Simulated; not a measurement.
# Relaxation around Si on the Ta site in KTaF₆

Si on the Ta site in KTaF₆, a crystal with space group P4̄c2: charge state −1, in a supercell of 64 atoms. The atoms were relaxed with PBEsol.

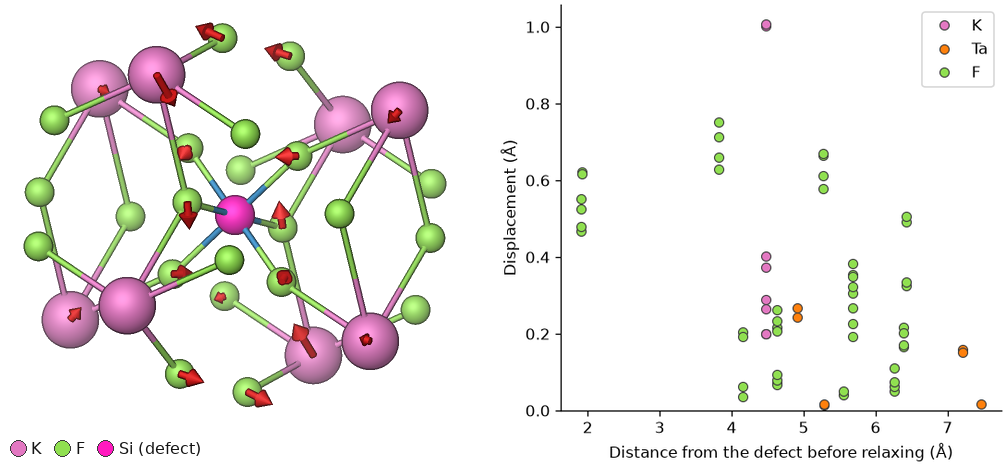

Left: the surroundings of the defect before relaxing, with arrows that show the displacements. Right: how far each other atom moves.

The nearest neighbours of the Si atom are six F. Their distance from it shrinks from 1.91 to 1.71 Å on average. Most of their motion is sideways: the closest two of them approach each other from 2.68 to 2.39 Å. The largest displacement of another atom is 1.01 Å; beyond 5.3 Å, half the shortest distance between a defect and its periodic image, no atom moves by more than 0.51 Å.

The run (relaxation of atoms, PBEsol, K8Ta7SiF48, 64 atoms, charge -1, k-mesh 1×1×1, cutoff 420 eV) took 5.1 min on 4 threads of Arm Neoverse V1, shared host.
